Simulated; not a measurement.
# WSe₂: electron bands

A single layer of WSe₂ with a hexagonal cell, 3.3 Å from its lowest to its highest nuclei, with a = 3.270 Å in the plane. The plot shows bands computed with PBE (a plane-wave cutoff of 420 eV and 9 × 9 × 1 k-points). Zero is the top of the valence band.

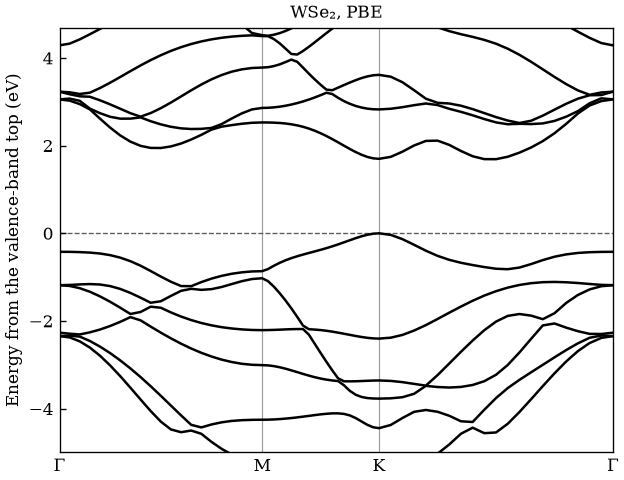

## Exercises

1. Where on the path is the highest filled state?
2. Where is the bottom of the conduction band?
3. Is the gap on this path direct, and how large is it?

## Answers

1. At K.
2. Between Γ and K (about 50 % of the way from Γ). Another minimum, at K, lies only 8 meV higher.
3. It is indirect, but only by 8 meV: 1.69 eV.

PBE as a rule gives too small a gap, so the measured one is probably larger. Spin–orbit coupling is left out.

Cost of the run (SCF, optical response and bands, PBE, WSe2, 3 atoms, k-mesh 9×9×1, cutoff 420 eV, dense mesh 21×21×1): 15 s of wall time on 4 threads of AMD EPYC 9R45 (Zen 5), shared host.
